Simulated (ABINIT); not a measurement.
## Beyond one shot: CuI (Marshite)

How far does self-consistency move the gap of CuI (Marshite)?

Calculated with ABINIT 10.8.3; PBE and many-body steps on it, plane waves.

The database entry behind the starting cell differs from later determinations by our own check (about 0.15 % long (mineral sample)), so it need not match the best structure at ambient conditions.

In doubt: a PseudoDojo file used here is known to give poor structures and forces, which bears on pressures, cells, forces and phonons.

## 1. Starting point

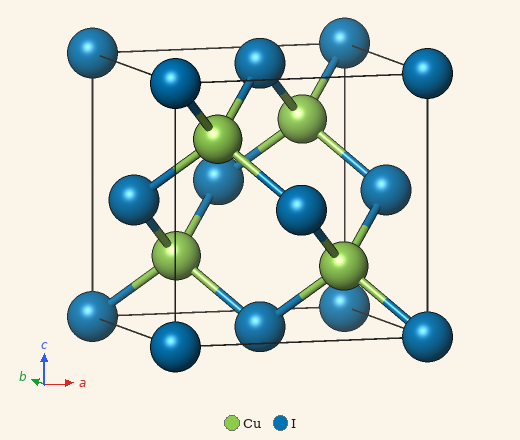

The starting structure, seen slightly off an axis (copper green, iodine blue). This picture shows the conventional cell, with its axes. Bonds to atoms that aren't drawn are left out. Some periodic images of atoms are drawn too.

The cell and positions come from the Crystallography Open Database and are kept as given unless a step says otherwise. Spin-orbit coupling is left out unless a step names it.

## 2. Empty states on the mesh, 4×4×4 mesh, 147 bands

This step: ABINIT 10.8.3; DFT, PBE, plane waves, norm-conserving pseudopotentials.

The sums over transitions need many empty states on a uniform mesh; this step solves for them.

The input, run.abi:

```
acell 3*1.0 Angstrom
rprim 
  0.000000000000 3.031500000000 3.031500000000
  3.031500000000 -0.000000000000 3.031500000000
  3.031500000000 3.031500000000 0.000000000000
ntypat 2
znucl 29 53
natom 2
typat 1 2
xred 
  0.250000000000 0.250000000000 0.250000000000
  0.000000000000 0.000000000000 0.000000000000
pp_dirpath "pseudos"
pseudos "Cu.upf, I.upf"
ecut 42
ngkpt 4 4 4
nshiftk 1
shiftk 0 0 0
kptopt 1
chksymbreak 0
irdden 1
istwfk *1
nband 147
prtvol 0
optdriver 6
gwr_task "HDIAGO"
paral_kgb 0
occopt 1
indata_prefix "in"
outdata_prefix "out"
tmpdata_prefix "tmp"
```

The run is started by

```bash
$ OMP_NUM_THREADS=1 mpirun -n 4 abinit run.abi > log
```

The log of the run:

```text
.Version 10.8.3 of ABINIT. v10.8.2 released Aug 2026.

 Symmetries : space group F-4 3 m (#216); Bravais cF (face-center cubic)
[... echo of the input left out ...]
== DATASET  1 ==================================================================
-   mpi_nproc: 4, omp_nthreads: 1 (-1 if OMP is not activated)

--- !DatasetInfo
iteration_state: {dtset: 1, }
dimensions: {natom: 2, nkpt: 8, mband: 147, nsppol: 1, nspinor: 1, nspden: 1, mpw: 4916, }
cutoff_energies: {ecut:  42.0, pawecutdg:  -1.0, }
[...]
Direct band gap semiconductor
 Fundamental gap:     1.093 (eV)
   VBM:     3.896 (eV) at k: [ 0.0000E+00,  0.0000E+00,  0.0000E+00]
   CBM:     4.989 (eV) at k: [ 0.0000E+00,  0.0000E+00,  0.0000E+00]
 Direct gap:         1.093 (eV) at k: [ 0.0000E+00,  0.0000E+00,  0.0000E+00]

== END DATASET(S) ==============================================================
================================================================================

 -outvars: echo values of variables after computation  --------
           etotal      0.0000000000E+00
            nband         147
             nkpt           8
          spgroup         216
 [... the other variables as echoed above ...]

 Calculation completed.
```

Elapsed: 2.5 min, on 4 MPI ranks of Arm Neoverse V1, shared host; peak memory 5.3 GiB; 10 min of CPU time.

This step gave:

* gap: 1.093 eV
* k of the valence top: 0, 0, 0
* k of the conduction bottom: 0, 0, 0
* least direct gap: 1.093 eV
* k points computed: 8
* lowest point of the top converged band, above the valence top: 91.1625 eV

On this mesh the gap is 1.093 eV.

The density comes from a self-consistent run that is not shown.

## 3. Screening, 4×4×4 mesh, 139 bands, screening to 163.3 eV

The RPA dielectric matrix is built and inverted for each q.

This step: RPA screening on PBE, plane waves, norm-conserving pseudopotentials.

Changes to run.abi since step 2:

```diff
@@ -20,10 +20,11 @@
 chksymbreak 0
-irdden 1
 istwfk *1
-nband 147
-prtvol 0
-optdriver 6
-gwr_task "HDIAGO"
-paral_kgb 0
 occopt 1
+irdwfk 1
+optdriver 3
+nband 139
+ecuteps 6
+inclvkb 2
+awtr 1
+symchi 1
 indata_prefix "in"
```

The log of the run:

```text
.Version 10.8.3 of ABINIT. v10.8.2 released Aug 2026.

 Symmetries : space group F-4 3 m (#216); Bravais cF (face-center cubic)
[... echo of the input left out ...]
== DATASET  1 ==================================================================
-   mpi_nproc: 4, omp_nthreads: 1 (-1 if OMP is not activated)

--- !DatasetInfo
iteration_state: {dtset: 1, }
dimensions: {natom: 2, nkpt: 8, mband: 139, nsppol: 1, nspinor: 1, nspden: 1, mpw: 4916, }
cutoff_energies: {ecut:  42.0, pawecutdg:  -1.0, }
electrons: {nelect:   2.60000000E+01, charge:   0.00000000E+00, occopt:   1.00000000E+00, tsmear:   1.00000000E-02, }

 SCREENING: Calculation of the susceptibility and dielectric matrices

 Based on a program developped by R.W. Godby, V. Olevano, G. Onida, and L. Reining.
 Incorporated in ABINIT by V. Olevano, G.-M. Rignanese, and M. Torrent.
.Using double precision arithmetic ; gwpc =  8

[... cell and pseudopotentials left out ...]
--------------------------------------------------------------------------------

 ==== K-mesh for the wavefunctions ====
 Number of points in the irreducible wedge :     8
[... list of points left out ...]
 Together with 24 symmetry operations and time-reversal symmetry
 yields    64 points in the full Brillouin Zone.

 ==== Q-mesh for the screening function ====
 Number of points in the irreducible wedge :     8
[... list of points left out ...]
 Together with 24 symmetry operations and time-reversal symmetry
 yields    64 points in the full Brillouin Zone.

 setmesh: FFT mesh size selected  =    32x   32x   32
          total number of points  =        32768

 vcoul_init : cutoff-mode = AUXILIARY_FUNCTION
 q-points for optical limit:   1
     1)      0.000010    0.000020    0.000030

- screening: taking advantage of time-reversal symmetry
- Maximum band index for partially occupied states nbvw = 13
- Remaining bands to be divided among processors   nbcw = 126
- Number of bands treated by each node ~31

 Number of electrons calculated from density =   26.0000; Expected =   26.0000
 average of density, n =  0.069147
 r_s =    1.5114
 omega_plasma =   25.3655 [eV]

 calculating chi0 at frequencies [eV] :
  1    0.000000E+00    0.000000E+00
  2    0.000000E+00    2.536545E+01

--------------------------------------------------------------------------------
  q-point number  1        q = ( 0.000000, 0.000000, 0.000000) [r.l.u.]
--------------------------------------------------------------------------------
[... chi0 elements left out ...]
 For q-point:  0.000010 0.000020 0.000030
  dielectric constant =  10.2258
  dielectric constant without local fields =  10.8961

  Average fulfillment of the sum rule on Im[epsilon] for q-point    1 :     55.88  [%]
[... wings left out ...]
  q-point number  2        q = ( 0.250000, 0.000000, 0.000000) [r.l.u.]
--------------------------------------------------------------------------------
[... chi0 elements left out ...]
  Average fulfillment of the sum rule on Im[epsilon] for q-point    2 :     64.20  [%]

 [... 6 further q-points ...]
```

Run time: 46 s. Hardware: 4 MPI ranks; peak memory 1.2 GiB.

This step gave:

```yaml
eps_infinity_with_local_fields_on_this_mesh_along_the_program_s_q_direction: 10.23
the_same_without_local_fields: 10.90
plasma_frequency: 25.37 eV
plane_waves_in_the_screening_matrix: 259
```

Local fields lower ε∞ by 6 %.

## 4. G0W0

The self-energy is evaluated for the states that the input lists, and the levels follow from it, in one-shot runs by the linearised quasiparticle equation.

This step: G0W0 on PBE, plane waves, norm-conserving pseudopotentials.

Changes to run.abi since step 3:

```diff
@@ -23,8 +23,15 @@
 irdwfk 1
-optdriver 3
+optdriver 4
 nband 139
+gwcalctyp 0
+ecutsigx 42
+symsigma 1
+nkptgw 1
+kptgw 
+  0.0000000000 0.0000000000 0.0000000000
+bdgw 
+  11 17
 ecuteps 6
-inclvkb 2
-awtr 1
-symchi 1
+irdscr 1
+ppmodel 1
 indata_prefix "in"
```

The log of the run:

```text
.Version 10.8.3 of ABINIT. v10.8.2 released Aug 2026.

 Symmetries : space group F-4 3 m (#216); Bravais cF (face-center cubic)
[... echo of the input left out ...]
== DATASET  1 ==================================================================
-   mpi_nproc: 4, omp_nthreads: 1 (-1 if OMP is not activated)

--- !DatasetInfo
iteration_state: {dtset: 1, }
dimensions: {natom: 2, nkpt: 8, mband: 139, nsppol: 1, nspinor: 1, nspden: 1, mpw: 4916, }
cutoff_energies: {ecut:  42.0, pawecutdg:  -1.0, }
electrons: {nelect:   2.60000000E+01, charge:   0.00000000E+00, occopt:   1.00000000E+00, tsmear:   1.00000000E-02, }

 SIGMA: Calculation of the GW corrections

 Based on a program developped by R.W. Godby, V. Olevano, G. Onida, and L. Reining.
 Incorporated in ABINIT by V. Olevano, G.-M. Rignanese, and M. Torrent.
.Using double precision arithmetic ; gwpc =  8

[... cell and pseudopotentials left out ...]
--------------------------------------------------------------------------------

 ==== K-mesh for the wavefunctions ====
 Number of points in the irreducible wedge :     8
[... list of points left out ...]
 Together with 24 symmetry operations and time-reversal symmetry
 yields    64 points in the full Brillouin Zone.

 ==== Q-mesh for screening function ====
 Number of points in the irreducible wedge :     8
[... list of points left out ...]
 Together with 24 symmetry operations and time-reversal symmetry
 yields    64 points in the full Brillouin Zone.

 vcoul_init : cutoff-mode = AUXILIARY_FUNCTION
 q-points for optical limit:   1
     1)      0.000010    0.000020    0.000030
 setmesh: FFT mesh size selected  =    48x   48x   48
          total number of points  =       110592

 Number of electrons calculated from density =   26.0000; Expected =   26.0000
 average of density, n =  0.069147
 r_s =    1.5114
 omega_plasma =   25.3655 [eV]

 === KS Band Gaps ===
  >>>> For spin  1
   Minimum direct gap =   1.0930 [eV], located at k-point      :   0.0000  0.0000  0.0000
   Fundamental gap    =   1.0930 [eV], Top of valence bands at :   0.0000  0.0000  0.0000
                                       Bottom of conduction at :   0.0000  0.0000  0.0000
 SIGMA fundamental parameters:
 PLASMON POLE MODEL  1
 number of plane-waves for SigmaX                 4909
 number of plane-waves for SigmaC and W            259
 number of plane-waves for wavefunctions          4909
 number of bands                                   139
 number of independent spin polarizations            1
 number of spinorial components                      1
 number of k-points in IBZ                           8
 number of q-points in IBZ                           8
 number of symmetry operations                      24
 number of k-points in BZ                           64
 number of q-points in BZ                           64
 number of frequencies for dSigma/dE                 9
 frequency step for dSigma/dE [eV]                0.25
 number of omega for Sigma on real axis              0
 max omega for Sigma on real axis  [eV]           0.00
 zcut for avoiding poles [eV]                     0.10

 EPSILON^-1 parameters (SCR file):
 dimension of the eps^-1 matrix on file            259
 dimension of the eps^-1 matrix used               259
 number of plane-waves for wavefunctions          4909
 number of bands                                   139
 number of q-points in IBZ                           8
 number of frequencies                               2
 number of real frequencies                          1
 number of imag frequencies                          1

 matrix elements of self-energy operator (all in [eV])

 Perturbative Calculation

--- !SelfEnergy_ee
iteration_state: {dtset: 1, }
kpoint     : [   0.000,    0.000,    0.000, ]
spin       : 1
KS_gap     :    1.093
QP_gap     :    1.598
Delta_QP_KS:    0.505
data: !SigmaeeData |
     Band     E0 <VxcDFT>   SigX SigC(E0)      Z dSigC/dE  Sig(E)    E-E0       E
       11   3.896 -24.676 -30.022   4.945   0.746  -0.340 -24.975  -0.299   3.597
       12   3.896 -24.676 -30.022   4.945   0.746  -0.340 -24.975  -0.299   3.597
       13   3.896 -24.676 -30.022   4.945   0.746  -0.340 -24.975  -0.299   3.597
       14   4.989  -9.943  -5.712  -3.977   0.811  -0.234  -9.737   0.206   5.195
       15   8.755  -9.970  -5.573  -4.134   0.808  -0.238  -9.758   0.211   8.967
       16   8.755  -9.970  -5.573  -4.134   0.808  -0.238  -9.758   0.211   8.967
       17   8.755  -9.970  -5.573  -4.134   0.808  -0.238  -9.758   0.211   8.967

== END DATASET(S) ==============================================================
================================================================================

 -outvars: echo values of variables after computation  --------
           etotal      0.0000000000E+00
            nband         139
             nkpt           8
          spgroup         216
 [... the other variables as echoed above ...]

 Calculation completed.
```

It took 9.7 s on 4 MPI ranks; peak memory 1.1 GiB.

This step gave:

* G0W0 gap on the points computed: 1.598 eV
* starting gap on the mesh: 1.093 eV
* k of the valence top: 0, 0, 0
* k of the conduction bottom: 0, 0, 0
* Z at the valence top: 0.746
* Z at the conduction bottom: 0.811
* least direct G0W0 gap on the computed points: 1.598 eV

The gap on the mesh goes from 1.09 eV to 1.60 eV, a correction of +0.51 eV.

## 5. QSGW, cycle 1

This step: QSGW on PBE, plane waves, norm-conserving pseudopotentials.

Changes to run.abi since step 4:

```diff
@@ -25,10 +25,24 @@
 nband 139
-gwcalctyp 0
+gwcalctyp 28
 ecutsigx 42
-symsigma 1
-nkptgw 1
+symsigma 0
+nkptgw 8
 kptgw 
   0.0000000000 0.0000000000 0.0000000000
+  0.2500000000 0.0000000000 0.0000000000
+  0.5000000000 0.0000000000 0.0000000000
+  0.2500000000 0.2500000000 0.0000000000
+  0.5000000000 0.2500000000 0.0000000000
+  -0.2500000000 0.2500000000 0.0000000000
+  0.5000000000 0.5000000000 0.0000000000
+  -0.2500000000 0.5000000000 0.2500000000
 bdgw 
-  11 17
+  6 23
+  6 23
+  6 23
+  6 23
+  6 23
+  6 23
+  6 23
+  6 23
 ecuteps 6
@@ -36,2 +50,3 @@
 ppmodel 1
+rhoqpmix 0.3
 indata_prefix "in"
```

The log of the run:

```text
.Version 10.8.3 of ABINIT. v10.8.2 released Aug 2026.

 Symmetries : space group F-4 3 m (#216); Bravais cF (face-center cubic)
[... echo of the input left out ...]
== DATASET  1 ==================================================================
-   mpi_nproc: 4, omp_nthreads: 1 (-1 if OMP is not activated)

--- !DatasetInfo
iteration_state: {dtset: 1, }
dimensions: {natom: 2, nkpt: 8, mband: 139, nsppol: 1, nspinor: 1, nspden: 1, mpw: 4916, }
cutoff_energies: {ecut:  42.0, pawecutdg:  -1.0, }
electrons: {nelect:   2.60000000E+01, charge:   0.00000000E+00, occopt:   1.00000000E+00, tsmear:   1.00000000E-02, }

 SIGMA: Calculation of the GW corrections

 Based on a program developped by R.W. Godby, V. Olevano, G. Onida, and L. Reining.
 Incorporated in ABINIT by V. Olevano, G.-M. Rignanese, and M. Torrent.
.Using double precision arithmetic ; gwpc =  8

[... cell and pseudopotentials left out ...]
--------------------------------------------------------------------------------

 ==== K-mesh for the wavefunctions ====
 Number of points in the irreducible wedge :     8
[... list of points left out ...]
 Together with 24 symmetry operations and time-reversal symmetry
 yields    64 points in the full Brillouin Zone.

 ==== Q-mesh for screening function ====
 Number of points in the irreducible wedge :     8
[... list of points left out ...]
 Together with 24 symmetry operations and time-reversal symmetry
 yields    64 points in the full Brillouin Zone.

 vcoul_init : cutoff-mode = AUXILIARY_FUNCTION
 q-points for optical limit:   1
     1)      0.000010    0.000020    0.000030
 setmesh: FFT mesh size selected  =    48x   48x   48
          total number of points  =       110592

 Number of electrons calculated from density =   26.0000; Expected =   26.0000
[...]
spin       : 1
KS_gap     :    4.174
QP_gap     :    4.797
Delta_QP_KS:    0.623
data: !SigmaeeData |
     Band     E_DFT   <VxcDFT>   E(N-1)  <Hhartree>   SigX  SigC[E(N-1)]    Z     dSigC/dE  Sig[E(N)]  DeltaE  E(N)_pert E(N)_diago
[...]
--- !SelfEnergy_ee
iteration_state: {dtset: 1, }
kpoint     : [  -0.250,    0.500,    0.250, ]
spin       : 1
KS_gap     :    5.703
QP_gap     :    6.743
Delta_QP_KS:    1.041
data: !SigmaeeData |
     Band     E_DFT   <VxcDFT>   E(N-1)  <Hhartree>   SigX  SigC[E(N-1)]    Z     dSigC/dE  Sig[E(N)]  DeltaE  E(N)_pert E(N)_diago
[...]
22    18.936    -8.009    18.936    26.945    -2.540    -5.496     1.000     0.000    -8.036    -0.027    18.909    18.921
       23    20.323    -8.393    20.323    28.716    -2.484    -6.182     1.000     0.000    -8.665    -0.272    20.051    20.057

 New Fermi energy :        1.604214E-01 Ha ,    4.365290E+00 eV

 === QP Band Gaps ===
  >>>> For spin  1
   Minimum direct gap =   1.7190 [eV], located at k-point      :   0.0000  0.0000  0.0000
   Fundamental gap    =   1.7190 [eV], Top of valence bands at :   0.0000  0.0000  0.0000
                                       Bottom of conduction at :   0.0000  0.0000  0.0000

 writing QP data on file : out_QPS

 Convergence of QP corrections
 >>>>> For spin  1 <<<<<
.  kptgw no:  1; Maximum DeltaE = (   0.000   0.000) for band index:  3
.  kptgw no:  2; Maximum DeltaE = (   0.650  -0.002) for band index:  1
.  kptgw no:  3; Maximum DeltaE = (   0.347   0.001) for band index:  1
[...]
.  kptgw no:  7; Maximum DeltaE = (   0.277   0.000) for band index:  1
.  kptgw no:  8; Maximum DeltaE = (   0.444   0.136) for band index:  1

== END DATASET(S) ==============================================================
================================================================================

 -outvars: echo values of variables after computation  --------
           etotal      0.0000000000E+00
            nband         139
             nkpt           8
          spgroup         216
 [... the other variables as echoed above ...]

 Calculation completed.
```

It took 7.4 min on 4 MPI ranks; peak memory 1.9 GiB.

This step gave:

```yaml
quasiparticle_gap_on_the_mesh: 1.719 eV
gap_of_the_density_functional_on_the_mesh: 1.093 eV
k_of_the_valence_top: 0, 0, 0
k_of_the_conduction_bottom: 0, 0, 0
z_at_the_valence_top: 1
z_at_the_conduction_bottom: 1
least_direct_quasiparticle_gap_on_the_computed_points: 1.719 eV
```

Against G0W0 in ABINIT (4×4×4 mesh, 139 bands, screening to 163.3 eV, Godby-Needs plasmon pole), the gap moves by +0.121 eV.

(Part 1 of 4 ends here.)

[Paths, hosts, dates, memory and timing lines, banners, echoed tables and standing remarks are left out of the program output.]

[Logs are printed without paths, hosts, clocks, repeated set-up lines and the standing remarks that a program may print on its own settings, such as how far it seeks lower states.]

[Runs of the session that timed out or met a known fault of the program may be left out.]

[Hosts, paths, dates, database ids (printed as entryN), source tags and the programs' standing remarks are cut or masked in the printed files.]

[G0W0 gaps are taken among the corrected bands and points alone; a level outside them can change the order at an edge.]

[Where the unnamed code stands beside ABINIT at settings called matched, ABINIT's density can come from a denser mesh and the files from another edition; pairs whose starting gaps differed by over 0.03 eV were left out, so agreement reads better than it is.]
